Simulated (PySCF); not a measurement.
## Density-of-states run, with input and output: Al

- system: Al (Fm-3m, 1 atom in the cell)
- method: Kohn-Sham DFT of a periodic cell in Gaussian orbitals, PBE, DZVP-MOLOPT-SR/GTH-PBE, no spin polarisation (PySCF 2.14.0)

The structure derives from an entry of the Crystallography Open Database. It belongs to a series of runs on one base structure; here: volume = 1.

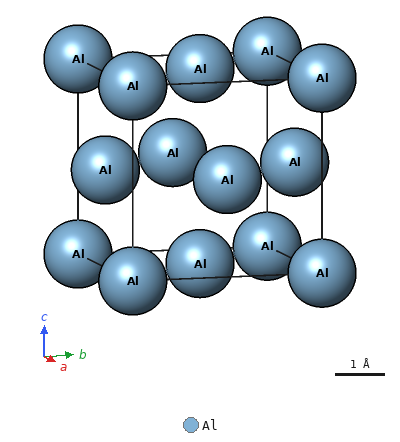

**Figure 1.** The structure (spheres-only view of the cell 4 times as large as that of the calculation, set on its symmetry axes, seen slightly off an axis). An atom can appear more than once, as a periodic image.

### Input file
```python
import json
import numpy as np
from pyscf.pbc import gto, scf, dft, df
from pyscf.pbc.tools import pyscf_ase
import spglib
from ase import Atoms
from ase.io import read

conv = read('Al.cif')
a, x, z = spglib.find_primitive((conv.cell[:], conv.get_scaled_positions(), conv.numbers), symprec=1e-4)
atoms = Atoms(z, cell=a, scaled_positions=x, pbc=True)
cell = pyscf_ase.cell_from_ase(atoms)
cell.basis = 'DZVP-MOLOPT-SR-GTH-q3'
cell.pseudo = 'GTH-PBE-q3'
cell.ke_cutoff = 50  # hartree
cell.exp_to_discard = 0.02
cell.precision = 1e-08
cell.max_memory = 5880  # MB
cell.verbose = 4
cell.build()

res = {}
kpts = cell.make_kpts([12, 12, 12])
mf = dft.KRKS(cell, kpts, xc='pbe')
mf = mf.multigrid_numint()
mf = mf.smearing(sigma=0.00183747, method='fermi')  # hartree
mf.conv_tol = 1e-07
mf.max_cycle = 60

atoms.calc = pyscf_ase.PySCF(method=mf)
print('ASE energy = %.8f eV' % atoms.get_potential_energy())
mf = atoms.calc.method_scan
res.update(converged=bool(mf.converged), e_tot=mf.e_tot, nelec=cell.nelectron, nao=cell.nao, mesh=list(map(int, cell.mesh)), a=cell.lattice_vectors().tolist(), coords=cell.atom_coords().tolist(),
           mo_energy=[np.real(x).tolist() for x in mf.mo_energy], mo_occ=[np.real(x).tolist() for x in mf.mo_occ])
res.update(e_free=mf.e_free, e_zero=mf.e_zero)
res.update(kpts=cell.get_scaled_kpts(kpts).tolist())
res['parts'] = {k: float(np.real(v)) for k, v in mf.scf_summary.items() if np.isscalar(v)}
json.dump(res, open('results.json', 'w'))
if not mf.converged:
    raise SystemExit('SCF not converged')

print('levels (eV)')
for i, kp in enumerate(res['kpts'][:40]):
    print('k %7.4f %7.4f %7.4f  ' % tuple(kp), ' '.join('%.3f' % (x * 27.211386) for x in res['mo_energy'][i][:7]))

# Mulliken populations
dm, s = np.asarray(mf.make_rdm1()), np.asarray(mf.get_ovlp())
sites = cell.aoslice_by_atom()[:, 2:]
tot = np.einsum('kij,kji->i', dm, s).real / len(kpts)
res['mulliken'] = [cell.atom_charge(i) - tot[a0:a1].sum() for i, (a0, a1) in enumerate(sites)]
print('Mulliken charges', np.round(res['mulliken'], 5))

# density of states, Gaussians of 0.15 eV
e = np.asarray(mf.mo_energy).real.reshape(1, -1) * 27.211386
ef = mf.get_fermi()
ef = np.max(ef) * 27.211386
x = np.arange(-15, 10.01, 0.1) + round(ef, 1)
dos = np.exp(-((x[:, None, None] - e) / 0.15) ** 2 / 2).sum(-1).T / (0.15 * np.sqrt(2 * np.pi) * len(kpts)) * 2
res.update(dos_e=x.tolist(), dos=dos.tolist())
for a, b in zip(x[::5], dos.T[::5]):
    print('%8.2f' % a, ' '.join('%9.4f' % y for y in b))
res['done'] = True
json.dump(res, open('results.json', 'w'))
```

### File Al.cif
```
data_Al
_cell_length_a 4.04961000
_cell_length_b 4.04961000
_cell_length_c 4.04961000
_cell_angle_alpha 90.00000000
_cell_angle_beta 90.00000000
_cell_angle_gamma 90.00000000
_space_group_name_H-M_alt 'Fm-3m'
_space_group_name_Hall '-F 4 2 3'
_space_group_IT_number 225
loop_
_space_group_symop_operation_xyz
'x,y,z'
'-x,-y,-z'
'-y,x,z'
'y,-x,-z'
'-x,-y,z'
'x,y,-z'
'y,-x,z'
'-y,x,-z'
'x,-y,-z'
'-x,y,z'
'-y,-x,-z'
'y,x,z'
'-x,y,-z'
'x,-y,z'
'y,x,-z'
'-y,-x,z'
'z,x,y'
'-z,-x,-y'
'z,-y,x'
'-z,y,-x'
'z,-x,-y'
'-z,x,y'
'z,y,-x'
'-z,-y,x'
'-z,x,-y'
'z,-x,y'
'-z,-y,-x'
'z,y,x'
'-z,-x,y'
'z,x,-y'
'-z,y,x'
'z,-y,-x'
'y,z,x'
'-y,-z,-x'
'x,z,-y'
'-x,-z,y'
'-y,z,-x'
'y,-z,x'
'-x,z,y'
'x,-z,-y'
'-y,-z,x'
'y,z,-x'
'-x,-z,-y'
'x,z,y'
'y,-z,-x'
'-y,z,x'
'x,-z,y'
'-x,z,-y'
'x,y+1/2,z+1/2'
'-x,-y+1/2,-z+1/2'
'-y,x+1/2,z+1/2'
'y,-x+1/2,-z+1/2'
'-x,-y+1/2,z+1/2'
'x,y+1/2,-z+1/2'
'y,-x+1/2,z+1/2'
'-y,x+1/2,-z+1/2'
'x,-y+1/2,-z+1/2'
'-x,y+1/2,z+1/2'
'-y,-x+1/2,-z+1/2'
'y,x+1/2,z+1/2'
'-x,y+1/2,-z+1/2'
'x,-y+1/2,z+1/2'
'y,x+1/2,-z+1/2'
'-y,-x+1/2,z+1/2'
'z,x+1/2,y+1/2'
'-z,-x+1/2,-y+1/2'
'z,-y+1/2,x+1/2'
'-z,y+1/2,-x+1/2'
'z,-x+1/2,-y+1/2'
'-z,x+1/2,y+1/2'
'z,y+1/2,-x+1/2'
'-z,-y+1/2,x+1/2'
'-z,x+1/2,-y+1/2'
'z,-x+1/2,y+1/2'
'-z,-y+1/2,-x+1/2'
'z,y+1/2,x+1/2'
'-z,-x+1/2,y+1/2'
'z,x+1/2,-y+1/2'
'-z,y+1/2,x+1/2'
'z,-y+1/2,-x+1/2'
'y,z+1/2,x+1/2'
'-y,-z+1/2,-x+1/2'
'x,z+1/2,-y+1/2'
'-x,-z+1/2,y+1/2'
'-y,z+1/2,-x+1/2'
'y,-z+1/2,x+1/2'
'-x,z+1/2,y+1/2'
'x,-z+1/2,-y+1/2'
'-y,-z+1/2,x+1/2'
'y,z+1/2,-x+1/2'
'-x,-z+1/2,-y+1/2'
'x,z+1/2,y+1/2'
'y,-z+1/2,-x+1/2'
'-y,z+1/2,x+1/2'
'x,-z+1/2,y+1/2'
'-x,z+1/2,-y+1/2'
'x+1/2,y,z+1/2'
'-x+1/2,-y,-z+1/2'
'-y+1/2,x,z+1/2'
'y+1/2,-x,-z+1/2'
'-x+1/2,-y,z+1/2'
'x+1/2,y,-z+1/2'
'y+1/2,-x,z+1/2'
'-y+1/2,x,-z+1/2'
'x+1/2,-y,-z+1/2'
'-x+1/2,y,z+1/2'
'-y+1/2,-x,-z+1/2'
'y+1/2,x,z+1/2'
'-x+1/2,y,-z+1/2'
'x+1/2,-y,z+1/2'
'y+1/2,x,-z+1/2'
'-y+1/2,-x,z+1/2'
'z+1/2,x,y+1/2'
'-z+1/2,-x,-y+1/2'
'z+1/2,-y,x+1/2'
'-z+1/2,y,-x+1/2'
'z+1/2,-x,-y+1/2'
'-z+1/2,x,y+1/2'
'z+1/2,y,-x+1/2'
'-z+1/2,-y,x+1/2'
'-z+1/2,x,-y+1/2'
'z+1/2,-x,y+1/2'
'-z+1/2,-y,-x+1/2'
'z+1/2,y,x+1/2'
'-z+1/2,-x,y+1/2'
'z+1/2,x,-y+1/2'
'-z+1/2,y,x+1/2'
'z+1/2,-y,-x+1/2'
'y+1/2,z,x+1/2'
'-y+1/2,-z,-x+1/2'
'x+1/2,z,-y+1/2'
'-x+1/2,-z,y+1/2'
'-y+1/2,z,-x+1/2'
'y+1/2,-z,x+1/2'
'-x+1/2,z,y+1/2'
'x+1/2,-z,-y+1/2'
'-y+1/2,-z,x+1/2'
'y+1/2,z,-x+1/2'
'-x+1/2,-z,-y+1/2'
'x+1/2,z,y+1/2'
'y+1/2,-z,-x+1/2'
'-y+1/2,z,x+1/2'
'x+1/2,-z,y+1/2'
'-x+1/2,z,-y+1/2'
'x+1/2,y+1/2,z'
'-x+1/2,-y+1/2,-z'
'-y+1/2,x+1/2,z'
'y+1/2,-x+1/2,-z'
'-x+1/2,-y+1/2,z'
'x+1/2,y+1/2,-z'
'y+1/2,-x+1/2,z'
'-y+1/2,x+1/2,-z'
'x+1/2,-y+1/2,-z'
'-x+1/2,y+1/2,z'
'-y+1/2,-x+1/2,-z'
'y+1/2,x+1/2,z'
'-x+1/2,y+1/2,-z'
'x+1/2,-y+1/2,z'
'y+1/2,x+1/2,-z'
'-y+1/2,-x+1/2,z'
'z+1/2,x+1/2,y'
'-z+1/2,-x+1/2,-y'
'z+1/2,-y+1/2,x'
'-z+1/2,y+1/2,-x'
'z+1/2,-x+1/2,-y'
'-z+1/2,x+1/2,y'
'z+1/2,y+1/2,-x'
'-z+1/2,-y+1/2,x'
'-z+1/2,x+1/2,-y'
'z+1/2,-x+1/2,y'
'-z+1/2,-y+1/2,-x'
'z+1/2,y+1/2,x'
'-z+1/2,-x+1/2,y'
'z+1/2,x+1/2,-y'
'-z+1/2,y+1/2,x'
'z+1/2,-y+1/2,-x'
'y+1/2,z+1/2,x'
'-y+1/2,-z+1/2,-x'
'x+1/2,z+1/2,-y'
'-x+1/2,-z+1/2,y'
'-y+1/2,z+1/2,-x'
'y+1/2,-z+1/2,x'
'-x+1/2,z+1/2,y'
'x+1/2,-z+1/2,-y'
'-y+1/2,-z+1/2,x'
'y+1/2,z+1/2,-x'
'-x+1/2,-z+1/2,-y'
'x+1/2,z+1/2,y'
'y+1/2,-z+1/2,-x'
'-y+1/2,z+1/2,x'
'x+1/2,-z+1/2,y'
'-x+1/2,z+1/2,-y'
loop_
_atom_site_label
_atom_site_type_symbol
_atom_site_symmetry_multiplicity
_atom_site_Wyckoff_symbol
_atom_site_fract_x
_atom_site_fract_y
_atom_site_fract_z
_atom_site_occupancy
Al1 Al 4 a 0.0000000000 0.0000000000 0.0000000000 1
```

Hardware: 4 threads of Intel Xeon @ 2.50GHz (Skylake/Cascade Lake), 32 GiB of memory available, shared host.

Command:
```bash
OMP_NUM_THREADS=4 python -u run.py > log
```

### Log
```
UserWarning: Electron number 3 and spin 0 are not consistent in cell

  warnings.warn('Electron number %d and spin %d are not consistent '
Discarded 0 diffused primitive functions, 0 contracted functions

PySCF version 2.14.0

[INPUT] verbose = 4
[INPUT] num. atoms = 1
[INPUT] num. electrons = 3
[INPUT] charge = 0
[INPUT] spin (= nelec alpha-beta = 2S) = 0
[INPUT] symmetry False subgroup None
[INPUT] Mole.unit = angstrom
[INPUT] Symbol           X                Y                Z      unit          X                Y                Z       unit  Magmom
[INPUT]  1 Al     0.000000000000   0.000000000000   0.000000000000 AA    0.000000000000   0.000000000000   0.000000000000 Bohr   0.0

nuclear repulsion = -2.69604242426948
number of shells = 3
number of NR pGTOs = 36
number of NR cGTOs = 13
basis = DZVP-MOLOPT-SR-GTH-q3
ecp = {}
lattice vectors  a1 [0.000000000, 3.826326906, 3.826326906]
                 a2 [3.826326906, 0.000000000, 3.826326906]
                 a3 [3.826326906, 3.826326906, 0.000000000]
dimension = 3
low_dim_ft_type = None
Cell volume = 112.041
exp_to_discard = 0.02
rcut = 27.229878652853927 (nimgs = [7 7 7])
precision = 1e-08
pseudo = GTH-PBE-q3
ke_cutoff = 50
    = [19 19 19] mesh (6859 PWs)
Create scanner for <class 'pyscf.pbc.scf.smearing.SmearingKRKS'>
Set new lattice vectors
[[0.       2.024805 2.024805]
 [2.024805 0.       2.024805]
 [2.024805 2.024805 0.      ]]
New geometry
   1 Al     0.000000000000   0.000000000000   0.000000000000 AA    0.000000000000   0.000000000000   0.000000000000 Bohr
Discarded 0 diffused primitive functions, 0 contracted functions

******** <class 'pyscf.scf.hf.SmearingKRKS_Scanner'> ********
method = SmearingKRKS_Scanner
initial guess = minao
damping factor = 0
level_shift factor = 0
DIIS = <class 'pyscf.scf.diis.CDIIS'>
diis_start_cycle = 1
diis_space = 8
diis_damp = 0
SCF conv_tol = 1e-07
SCF conv_tol_grad = None
SCF max_cycles = 60
direct_scf = True
direct_scf_tol = 1e-13

******** PBC SCF flags ********
N kpts = 1728
Exchange divergence treatment (exxdiv) = ewald
    madelung (= occupied orbital energy shift) = 0.04992671156054798
    Total energy shift due to Ewald probe charge = -1/2 * Nelec*madelung = -0.0748900673408
Smearing method = fermi
DF object = <pyscf.pbc.df.fft.FFTDF object>
XC functionals = pbe
small_rho_cutoff = 0
Uniform grid, mesh = [19 19 19]
Set gradient conv threshold to 0.000316228
nelec by numeric integration = 3.0000000000000004
init E= -2.0790477810329
    sigma = 0.00183747  Optimized mu = 0.287715153553  entropy = 0.0618149121486
nelec by numeric integration = 3.000000000000015
    Total E(T) = -2.07167644421004  Free energy = -2.07179002725667  E0 = -2.07173323573336
cycle= 1 E= -2.07167644421004  delta_E= 0.00737  |g|= 0.297  |ddm|=   79
    sigma = 0.00183747  Optimized mu = 0.286874058434  entropy = 0.0581045419329
nelec by numeric integration = 3.000000000000015
    Total E(T) = -2.07169878139152  Free energy = -2.07180554674419  E0 = -2.07175216406785
cycle= 2 E= -2.07169878139152  delta_E= -2.23e-05  |g|= 0.00545  |ddm|= 2.84
    sigma = 0.00183747  Optimized mu = 0.286876753744  entropy = 0.0581958353163
nelec by numeric integration = 3.000000000000016
    Total E(T) = -2.07169862360589  Free energy = -2.07180555670741  E0 = -2.07175209015665
cycle= 3 E= -2.07169862360589  delta_E= 1.58e-07  |g|= 0.000174  |ddm|= 0.0432
    sigma = 0.00183747  Optimized mu = 0.286876480401  entropy = 0.0581931153059
nelec by numeric integration = 3.000000000000015
    Total E(T) = -2.07169862861088  Free energy = -2.07180555671447  E0 = -2.07175209266268
cycle= 4 E= -2.07169862861088  delta_E= -5e-09  |g|= 7.15e-08  |ddm|= 0.00191
    sigma = 0.00183747  Optimized mu = 0.286876480577  entropy = 0.0581931160601
```

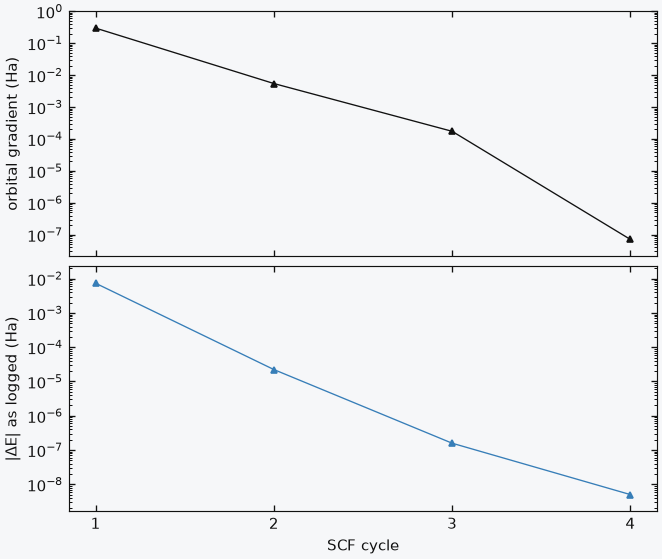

**Figure 2.** Convergence of the self-consistent field: orbital gradient and size of the energy change against the SCF cycle. The residual falls at every step.

```
nelec by numeric integration = 3.000000000000015
    Total E(T) = -2.07169862860949  Free energy = -2.07180555671446  E0 = -2.07175209266198
Extra cycle  E= -2.07169862860949  delta_E= 1.39e-12  |g|= 1.84e-09  |ddm|= 6.61e-07
converged SCF energy = -2.07169862860949
ASE energy = -56.37379110 eV
levels (eV)
k  0.0000  0.0000  0.0000   -3.156 20.841 20.841 20.841 22.530 22.530 22.530
k -0.0000 -0.0000  0.0833   -2.973 18.306 20.261 20.261 23.340 23.340 24.020
k -0.0000 -0.0000  0.1667   -2.421 14.751 19.538 19.538 24.071 24.071 24.986
k -0.0000 -0.0000  0.2500   -1.498 11.420 19.089 19.089 23.176 23.176 25.161
k -0.0000 -0.0000  0.3333   -0.211 8.430 18.962 18.962 21.851 21.851 24.979
k  0.0000  0.0000  0.4167   1.435 5.768 19.169 19.169 20.658 20.658 24.755
k -0.0000 -0.0000  0.5000   3.329 3.535 19.621 19.621 19.861 19.861 24.662
k -0.0000 -0.0000  0.5833   1.435 5.768 19.169 19.169 20.658 20.658 24.755
k -0.0000 -0.0000  0.6667   -0.211 8.430 18.962 18.962 21.851 21.851 24.979
k  0.0000  0.0000  0.7500   -1.498 11.420 19.089 19.089 23.176 23.176 25.161
k  0.0000  0.0000  0.8333   -2.421 14.751 19.538 19.538 24.071 24.071 24.986
k -0.0000 -0.0000  0.9167   -2.973 18.306 20.261 20.261 23.340 23.340 24.020
k  0.0000  0.0833 -0.0000   -2.973 18.306 20.261 20.261 23.340 23.340 24.020
k -0.0000  0.0833  0.0833   -2.912 19.036 19.036 20.037 22.057 24.620 24.620
k -0.0000  0.0833  0.1667   -2.484 16.048 18.119 20.040 22.119 24.590 25.719
k -0.0000  0.0833  0.2500   -1.685 12.633 17.534 19.667 21.438 25.039 25.323
k -0.0000  0.0833  0.3333   -0.518 9.539 17.277 19.303 20.064 24.170 25.697
k -0.0000  0.0833  0.4167   1.009 6.774 17.354 18.306 19.750 23.011 25.712
k  0.0000  0.0833  0.5000   2.881 4.340 17.265 17.775 20.183 22.063 25.646
k -0.0000  0.0833  0.5833   2.221 5.112 16.577 18.552 21.007 21.422 25.648
k -0.0000  0.0833  0.6667   0.461 7.658 16.258 19.653 21.152 22.147 25.725
k -0.0000  0.0833  0.7500   -0.946 10.526 16.301 20.720 21.518 23.472 25.786
k  0.0000  0.0833  0.8333   -1.991 13.710 16.706 21.246 22.559 24.689 25.445
k  0.0000  0.0833  0.9167   -2.667 16.919 17.688 21.431 22.575 24.891 24.892
k  0.0000  0.1667 -0.0000   -2.421 14.751 19.538 19.538 24.071 24.071 24.986
k  0.0000  0.1667  0.0833   -2.484 16.048 18.119 20.040 22.119 24.590 25.719
k -0.0000  0.1667  0.1667   -2.182 17.068 17.068 18.172 20.434 22.670 27.370
k -0.0000  0.1667  0.2500   -1.506 14.149 16.362 18.419 19.083 22.353 27.617
k -0.0000  0.1667  0.3333   -0.460 10.971 15.988 17.102 18.617 23.723 26.694
k -0.0000  0.1667  0.4167   0.947 8.118 15.534 15.943 18.657 25.522 25.607
k -0.0000  0.1667  0.5000   2.702 5.587 14.344 16.232 19.045 24.644 26.839
k  0.0000  0.1667  0.5833   3.362 4.813 13.547 16.865 19.827 23.938 27.257
k -0.0000  0.1667  0.6667   1.497 7.223 13.135 17.857 20.974 23.556 27.240
k -0.0000  0.1667  0.7500   -0.027 9.919 13.132 19.197 22.376 23.510 26.362
k -0.0000  0.1667  0.8333   -1.192 12.519 13.906 20.758 23.219 23.791 24.798
k  0.0000  0.1667  0.9167   -1.991 13.710 16.706 21.246 22.559 24.689 25.445
k  0.0000  0.2500 -0.0000   -1.498 11.420 19.089 19.089 23.176 23.176 25.161
k  0.0000  0.2500  0.0833   -1.685 12.633 17.534 19.667 21.438 25.039 25.323
k  0.0000  0.2500  0.1667   -1.506 14.149 16.362 18.419 19.083 22.353 27.617
k  0.0000  0.2500  0.2500   -0.955 15.543 15.543 16.196 16.725 20.751 29.951
Mulliken charges [-0.]
   -7.10    0.0000
   -6.60    0.0000
   -6.10    0.0000
   -5.60    0.0000
   -5.10    0.0000
   -4.60    0.0000
   -4.10    0.0000
   -3.60    0.0000
   -3.10    0.0291
   -2.60    0.1040
   -2.10    0.1195
   -1.60    0.1530
   -1.10    0.2145
   -0.60    0.1795
   -0.10    0.2132
    0.40    0.3179
    0.90    0.2073
    1.40    0.3076
    1.90    0.4013
    2.40    0.1993
    2.90    0.3824
    3.40    0.3882
    3.90    0.3725
    4.40    0.1859
    4.90    0.4558
    5.40    0.3786
    5.90    0.2626
    6.40    0.2103
    6.90    0.4475
    7.40    0.3972
    7.90    0.3384
    8.40    0.2760
    8.90    0.7211
    9.40    0.5270
    9.90    0.2634
   10.40    0.5092
   10.90    0.5719
   11.40    0.2421
   11.90    0.5278
   12.40    0.4629
   12.90    0.4647
   13.40    0.5554
   13.90    0.4518
   14.40    0.3735
   14.90    0.8061
   15.40    0.3518
   15.90    0.4982
   16.40    0.5796
   16.90    0.4547
   17.40    0.4536
   17.90    0.3387
```

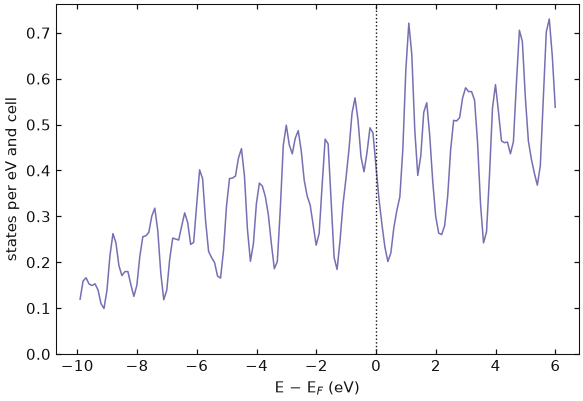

**Figure 3.** Density of states from the levels on the mesh of the run, whose fine structure reflects that mesh, with energies from the Fermi level of the run. At the top of the window the curve may fall because the computed bands end.

### Results in brief

| quantity | value |
| --- | --- |
| outcome | converged |
| space group (tolerance 0.01 Å) | Fm-3m (225) |
| electrons treated | 3 |
| free energy | −56.3767 eV |
| total energy | −56.3738 eV |
| Fermi energy | 7.806 eV |
| gap on the k-point mesh | none (metallic) |
| wall time | 1.8 min (CPU time 6.5 min) |
| peak memory | 2.6 GiB |
